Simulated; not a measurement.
## SnO: single-point calculation

- system: SnO (slab, 8 atoms in the cell)
- method: DFT, PBE, dispersion d3bj, plane waves, PAW, no spin polarisation

The structure derives from an entry of the Crystallography Open Database. Figures and captions count atoms from 1; the log counts them from 0 in places.

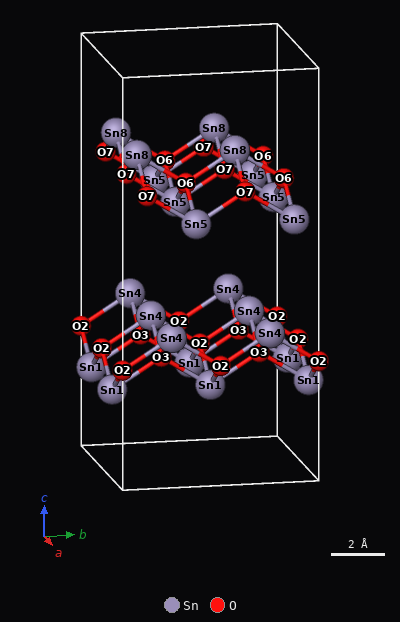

The structure (ball-and-stick view of the 2 × 2 repeat of the cell, with the vacuum cut short, seen slightly off an axis; atoms are numbered from 1 in the order of the input).

**Input**
```yaml
crystal:
  lattice:
    - [3.8201708766, 0.0, 0.0]
    - [0.0, 3.8201708766, 0.0]
    - [0.0, 0.0, 22.2260720666]
  atoms:
    - { symbol: Sn, position: [0.5, 0.0, 0.2024649244] }
    - { symbol: O, position: [0.0, 0.0, 0.2556240257] }
    - { symbol: O, position: [0.5, 0.5, 0.2556240257] }
    - { symbol: Sn, position: [0.0, 0.5, 0.308783127] }
    - { symbol: Sn, position: [0.0, 0.75, 0.5067488308] }
    - { symbol: O, position: [-0.5, 0.75, 0.5599079321] }
    - { symbol: O, position: [0.0, 1.25, 0.5599079321] }
    - { symbol: Sn, position: [-0.5, 1.25, 0.6130670334] }
basis:
  ecutwfc: 420
  xc_grid: 3
kpoints:
  mp_grid: { grid: [7, 7, 1] }
hamiltonian:
  xc: pbe
  pseudopotentials: { kind: paw, source: dft }
  dispersion: d3bj
scf:
  occupations: { method: gaussian, width: 0.05 }
  mixing: { preconditioner: local_kerker }
output:
  forces: true
  eigenvalues: true
efield:
  axis: 3
  dipole_correction: true
  ramp_width: 0.04
```

Command:
```bash
dft run input.yaml --threads 1 --pin off --max-ram 3072MiB --backend cpu --events-out ev --progress --plain --runs-dir out
```

**Output**
```
Warning: basis.ecutwfc = 420 eV is below the records' recommended 930 eV, and the density's cutoff is lower with it unless basis.ecutrho_ratio is high enough to keep the records' density cutoff: compare with a run at a higher cutoff
Engine: dft, aarch64-unknown-linux-gnu
Pseudopotentials: kind: paw
Pseudopotential: Sn, paw, valence charge 22, recommended cutoff 640 eV (normal), Sn.paw
Pseudopotential: O, paw, valence charge 6, recommended cutoff 930 eV (normal), O.paw
Functional definition: PBE
  parameter kappa = 0.804
  parameter beta = 0.06672455060314922
  exchange = pbe_x(kappa = kappa, mu = beta*pi^2/3)
  correlation = pbe_c(beta = beta)
Crystal: 8 atoms, lattice volume = 324.361 Å³
Basis set: ecut = 420 eV, 6355 PW (Γ), exchange–correlation on 90×90×540 points (27 copies of the dense FFT grid, shifted against one another)
Bands: 68, of which v1, the nominal top of the filled ones, is band 56 counted from 1 (55 counted from 0)
Symmetry: 2 space group operations
k-points: 16 of 49 (time reversal used)
Non-local potential: Sn, projectors of the file, l = 0: 3, l = 1: 3, l = 2: 3, l = 3: 2
Non-local potential: O, projectors of the file, l = 0: 2, l = 1: 2, l = 2: 1
PAW form: soft (Blöchl's): semilocal exchange-correlation on the pseudo side does not see the compensation charge
PAW one-centre angular grid: Sn, 590 points (default); XC on 64 Gauss nodes
PAW one-centre angular grid: O, 110 points (default); XC on 64 Gauss nodes
Initial density: superposition of atomic densities (neutral atoms: chi_scale 0, normalization atom)
Initial wavefunctions: pseudopotential atomic-orbital guess
Functional: x = pbe(κ = 0.804, μ = 0.2195149727645171), c = pbe(β = 0.06672455060314922)
SCF iter   1: F=—  HF=-41167.289014 eV  |F-HF|=—  |Δ(HF+E_count)|=         —  Δρ=7.91e-2  dr2=2.53e1  ethr=3.10e-3  p=0.000 e·Å  D=2.72e-8 V/Å  ΔV_dip=-0.00 eV  dr2_dipole=5.20e-11  V_vac-E_F(+/−)=5.62/5.62 eV  ⟨swp⟩=6.0  Hψ=3691  notcnv=0  defer=4
efield: sawtooth ramp at fractional position 0.8878 (placed from the atoms, in the widest stretch of the axis that holds none; the zero of the levels goes with the place), width 0.0400; the density the first Hamiltonian is built on has a dipole p = 0.000 e·Å; the dipole correction subtracts the counter field D = 2.72e-8 V/Å, which shifts the + side's vacuum level by -0.00 eV against the − side's; the planar-averaged density in the ramp window peaks in size at 3.9e-6 e/Å³
SCF iter   2: F=—  HF=-41162.147077 eV  |F-HF|=—  |Δ(HF+E_count)|=    5.14e0  Δρ=3.09e-2  dr2=3.92e0  ethr=3.10e-3  p=0.001 e·Å  D=2.98e-4 V/Å  ΔV_dip=-0.01 eV  dr2_dipole=8.71e-7  V_vac-E_F(+/−)=8.73/8.79 eV  ⟨swp⟩=3.0  Hψ=1947  notcnv=0  defer=100  κ⁻¹=1.0e0(r=1)
SCF iter   3: F=—  HF=-41161.398359 eV  |F-HF|=—  |Δ(HF+E_count)|=   7.49e-1  Δρ=1.72e-2  dr2=1.07e0  ethr=3.10e-3  p=-0.000 e·Å  D=-4.92e-5 V/Å  ΔV_dip=0.00 eV  dr2_dipole=2.08e-7  V_vac-E_F(+/−)=7.22/7.27 eV  ⟨swp⟩=2.2  Hψ=1367  notcnv=0  defer=111  κ⁻¹=6.8e-2(r=2)
SCF iter   4: F=—  HF=-41161.140719 eV  |F-HF|=—  |Δ(HF+E_count)|=   2.58e-1  Δρ=6.58e-3  dr2=2.48e-1  ethr=9.54e-4  p=0.001 e·Å  D=4.36e-4 V/Å  ΔV_dip=-0.01 eV  dr2_dipole=1.79e-6  V_vac-E_F(+/−)=6.03/6.08 eV  ⟨swp⟩=2.5  Hψ=1257  notcnv=0  defer=111  κ⁻¹=5.4e-3(r=3)
SCF iter   5: F=—  HF=-41161.065010 eV  |F-HF|=—  |Δ(HF+E_count)|=   7.57e-2  Δρ=1.85e-3  dr2=2.72e-2  ethr=2.21e-4  p=-0.002 e·Å  D=-9.17e-4 V/Å  ΔV_dip=0.02 eV  dr2_dipole=1.43e-5  V_vac-E_F(+/−)=4.51/4.50 eV  ⟨swp⟩=2.6  Hψ=1481  notcnv=0  defer=114  κ⁻¹=3.6e-4(r=4)
SCF iter   6: F=—  HF=-41161.062963 eV  |F-HF|=—  |Δ(HF+E_count)|=   2.05e-3  Δρ=5.79e-4  dr2=1.91e-3  ethr=2.42e-5  p=0.004 e·Å  D=2.48e-3 V/Å  ΔV_dip=-0.06 eV  dr2_dipole=9.65e-5  V_vac-E_F(+/−)=3.95/4.01 eV  ⟨swp⟩=2.1  Hψ=1289  notcnv=0  defer=114  κ⁻¹=4.6e-5(r=5)
SCF iter   7: F=—  HF=-41161.063333 eV  |F-HF|=—  |Δ(HF+E_count)|=   3.70e-4  Δρ=2.74e-4  dr2=6.27e-4  ethr=1.70e-6  p=-0.009 e·Å  D=-5.03e-3 V/Å  ΔV_dip=0.11 eV  dr2_dipole=4.08e-4  V_vac-E_F(+/−)=3.98/3.87 eV  ⟨swp⟩=2.1  Hψ=1529  notcnv=0  defer=114  κ⁻¹=4.4e-5(r=6)
SCF iter   8: F=—  HF=-41161.063238 eV  |F-HF|=—  |Δ(HF+E_count)|=   9.48e-5  Δρ=1.19e-4  dr2=4.39e-5  ethr=5.60e-7  p=0.001 e·Å  D=4.38e-4 V/Å  ΔV_dip=-0.01 eV  dr2_dipole=3.25e-6  V_vac-E_F(+/−)=3.92/3.93 eV  ⟨swp⟩=2.1  Hψ=1246  notcnv=0  defer=114  κ⁻¹=2.1e-6(r=7)
SCF iter   9: F=—  HF=-41161.062528 eV  |F-HF|=—  |Δ(HF+E_count)|=   7.10e-4  Δρ=5.39e-5  dr2=1.86e-5  ethr=3.92e-8  p=-0.000 e·Å  D=-6.10e-5 V/Å  ΔV_dip=0.00 eV  dr2_dipole=6.87e-8  V_vac-E_F(+/−)=3.93/3.93 eV  ⟨swp⟩=2.9  Hψ=1857  notcnv=0  defer=114  κ⁻¹=4.0e-7(r=8)
SCF iter  10: F=—  HF=-41161.062528 eV  |F-HF|=—  |Δ(HF+E_count)|=   5.03e-8  Δρ=2.98e-5  dr2=3.11e-6  ethr=1.66e-8  p=0.000 e·Å  D=7.67e-6 V/Å  ΔV_dip=-0.00 eV  dr2_dipole=6.65e-10  V_vac-E_F(+/−)=3.93/3.93 eV  ⟨swp⟩=2.0  Hψ=1176  notcnv=0  defer=114  κ⁻¹=2.4e-6(r=8)
SCF iter  11: F=—  HF=-41161.062527 eV  |F-HF|=—  |Δ(HF+E_count)|=   2.35e-7  Δρ=7.40e-6  dr2=1.67e-7  ethr=2.78e-9  p=0.000 e·Å  D=3.22e-6 V/Å  ΔV_dip=-0.00 eV  dr2_dipole=1.55e-10  V_vac-E_F(+/−)=3.93/3.93 eV  ⟨swp⟩=2.0  Hψ=1209  notcnv=0  defer=114  κ⁻¹=1.2e-6(r=8)
SCF iter  12: F=-41161.062527 eV  HF=-41161.062527 eV  |F-HF|=3.55e-8  |Δ(HF+E_count)|=   4.23e-9  Δρ=3.27e-6  dr2=5.40e-8  ethr=8.93e-11  p=0.000 e·Å  D=4.75e-8 V/Å  ΔV_dip=-0.00 eV  dr2_dipole=7.12e-13  V_vac-E_F(+/−)=3.93/3.93 eV  ⟨swp⟩=11.9  Hψ=4611  notcnv=0
SCF 1 converged in 12 iterations: F = -41161.062527 eV  dr2 = 5.40e-8
  greatest PAW one-centre occupation: 0.998 electrons in one spin orbital (limit 2), on the Sn atom at site 4 (counted from 0), in its partial waves of l = 0
```

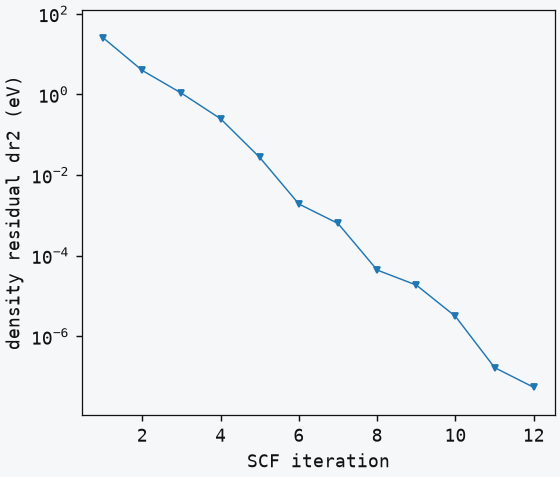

Convergence of the self-consistent field: density residual dr2 against the SCF iteration. The residual falls at every step.

```
SCF converged after 12 iterations
Stability not checked: this state was not tested for a lower state beside it, because the mixer in use, unlike msr1, does not test its closes by its own steps (another_mixer; see scf.mixing.algorithm and scf.lower_state_search)
Free energy (F): -41161.062527 eV
Harris-Foulkes:  -41161.062527 eV  (|F-HF|=3.55e-8)
Internal energy: -41161.062527 eV  (E = F + TS)
E sigma→0 (E₀):  -41161.062527 eV
Fermi energy:    2.951773 eV
Dipole field:    D = 0.000001 V/Å  (p = 0.000002 e·Å, saw-weighted, corrected)
Work function:   Φ+ = 3.9248 eV   Φ− = 3.9251 eV
Levels:          The Fermi level and band energies are counted from a zero that moves with the ramp; work functions are not
--- Per-component energies (eV) ---
  E_band       = -3935.479304
  E_kinetic    = 4258.810650
  E_local      = -85582.843245  (includes V_loc(G=0)·N_el)
  E_nonlocal   = 1277.850603
  E_hartree    = 40149.249968
  E_xc         = -1251.224154
  E_vxc        = -1622.673719  (∫ρ·V_xc dr)
  E_paw        = -17959.224520  (= ΣΔE_a)
  E_vpaw       = -2565.089091  (= ΣTr[D̂ρ^β])
  E_aug_tail   = -0.000646  (compensation charges beyond the density's cutoff)
  E_efield     = 0.000000  (sawtooth field / dipole correction)
  E_vefield    = 0.000000  (∫n·V_field dr)
  E_ewald      = 17947.540714
  E_disp       = -1.221898  (pairwise vdW)
  E_smearing   = -0.000000  (= −TS)
  E_closure    = -0.000000  (closes the sum)
  Σ components = -41161.062527   (vs F -41161.062527, Δ=0.00e0)
--- Forces (eV/Å), atoms counted from 1 ---
  atom   1  Sn     0.00000000    -0.00360163     0.00081491
  atom   2  O      0.00000000    -0.01446935     0.00560801
  atom   3  O      0.00000000     0.00644785     0.00406960
  atom   4  Sn     0.00000000    -0.01687491     0.02509421
  atom   5  Sn     0.00000000     0.01687489    -0.02509625
  atom   6  O      0.00000000    -0.00644778    -0.00406595
  atom   7  O      0.00000000     0.01446940    -0.00560492
  atom   8  Sn     0.00000000     0.00360161    -0.00081375
  max |Σ_I F_I| component: 5.86e-6 eV/Å
--- Band table (eV; the first three rows and the last of 16) ---
  k-point 0: bands = ["-126.8271", "-126.8268", "-126.8259", "-126.8257", "-82.5870", "-82.5869", "-82.5869", "-82.5868", "-82.5859", "-82.5859", "-82.5858", "-82.5857", "-82.5324", "-82.5323", "-82.5313", "-82.5313", "-19.1920", "-19.1850", "-18.7795", "-18.7774", "-18.7189", "-18.7164", "-18.7163", "-18.7142", "-18.6882", "-18.6870", "-18.6853", "-18.6853", "-18.6799", "-18.6753", "-18.6636", "-18.6619", "-18.6588", "-18.6584", "-18.6566", "-18.6514", "-17.5406", "-17.5401", "-15.0871", "-15.0858", "-5.5033", "-5.4325", "-3.2006", "-3.1995", "-3.1994", "-3.1982", "-2.4691", "-2.2041", "-0.6210", "-0.6100", "-0.2625", "-0.2556", "-0.2479", "-0.2412", "1.1481", "1.6505", "4.2128", "4.5941", "4.6037", "5.3816", "6.5206", "6.9785", "7.0502", "7.0539", "7.1092", "7.1266", "8.3929", "8.8338"]
  k-point 1: bands = ["-126.8271", "-126.8270", "-126.8265", "-126.8262", "-82.5871", "-82.5871", "-82.5870", "-82.5869", "-82.5862", "-82.5862", "-82.5861", "-82.5860", "-82.5323", "-82.5321", "-82.5316", "-82.5314", "-19.1747", "-19.1711", "-18.7865", "-18.7854", "-18.7364", "-18.7354", "-18.7262", "-18.7223", "-18.7222", "-18.7173", "-18.7140", "-18.7105", "-18.6884", "-18.6873", "-18.6793", "-18.6742", "-18.6623", "-18.6607", "-18.6492", "-18.6454", "-17.3673", "-17.3669", "-15.1757", "-15.1749", "-5.4478", "-5.3850", "-3.2196", "-3.2129", "-3.0954", "-3.0871", "-2.6896", "-2.5167", "-0.8604", "-0.8398", "-0.4222", "-0.4172", "-0.2534", "-0.1413", "1.1996", "1.6741", "4.6950", "5.0091", "5.0181", "5.7880", "6.1889", "6.3737", "6.7779", "7.1585", "7.3032", "7.3931", "7.5932", "7.9665"]
  k-point 2: bands = ["-126.8268", "-126.8268", "-126.8261", "-126.8259", "-82.5870", "-82.5870", "-82.5869", "-82.5868", "-82.5862", "-82.5861", "-82.5861", "-82.5859", "-82.5320", "-82.5319", "-82.5316", "-82.5313", "-19.1458", "-19.1406", "-18.9045", "-18.9002", "-18.7302", "-18.7300", "-18.7292", "-18.7252", "-18.7240", "-18.7231", "-18.7213", "-18.7139", "-18.6805", "-18.6766", "-18.6635", "-18.6560", "-18.6550", "-18.6506", "-18.6414", "-18.6307", "-16.9477", "-16.9466", "-15.4473", "-15.4462", "-5.2667", "-5.2226", "-3.3955", "-3.3284", "-3.0586", "-3.0338", "-2.7375", "-2.7273", "-1.2704", "-1.2497", "-0.8850", "-0.8739", "-0.1222", "0.1492", "1.2623", "1.6364", "5.0001", "5.3344", "5.3744", "5.6536", "5.9062", "6.4512", "6.7130", "7.0722", "7.4597", "7.6625", "7.7969", "8.1041"]
  k-point 15: bands = ["-126.8266", "-126.8265", "-126.8260", "-126.8258", "-82.5871", "-82.5870", "-82.5870", "-82.5869", "-82.5861", "-82.5861", "-82.5859", "-82.5859", "-82.5320", "-82.5317", "-82.5316", "-82.5315", "-19.1114", "-19.1090", "-19.0965", "-19.0914", "-18.7339", "-18.7305", "-18.7278", "-18.7229", "-18.6976", "-18.6967", "-18.6939", "-18.6919", "-18.6570", "-18.6524", "-18.6513", "-18.6489", "-18.6272", "-18.6209", "-18.6203", "-18.6141", "-15.9908", "-15.9896", "-15.8662", "-15.8657", "-5.9595", "-5.9553", "-5.8355", "-5.8261", "-2.5803", "-2.5662", "-2.3444", "-2.3385", "0.1561", "0.1648", "0.3929", "0.3983", "0.5049", "0.7521", "0.8412", "1.0435", "4.3193", "4.5319", "4.6124", "4.8159", "6.3402", "6.5089", "6.8100", "6.9052", "8.0374", "8.1028", "8.4772", "8.5120"]
```

**Summary**

```csv
quantity,value
outcome,converged
electrons treated,112
free energy,−41161.0625 eV
Fermi energy,2.952 eV
gap on the k-point mesh,2.52 eV
largest force (length of the vector),0.030 eV/Å
hardware,"1 thread of Arm Neoverse N1, 98 GiB of memory available, shared host"
wall time,87 s
peak memory,0.71 GiB
```

Settings chosen away from the usual ones: hamiltonian.pseudopotentials set to {"kind": "paw", "source": "dft"}; basis.xc_grid set to 3; scf.mixing.preconditioner set to local_kerker. These settings are looser than, or depart from, a standard set-up, so the numbers are not reference values for this system. The program warns: the cutoff is below the recommended one.
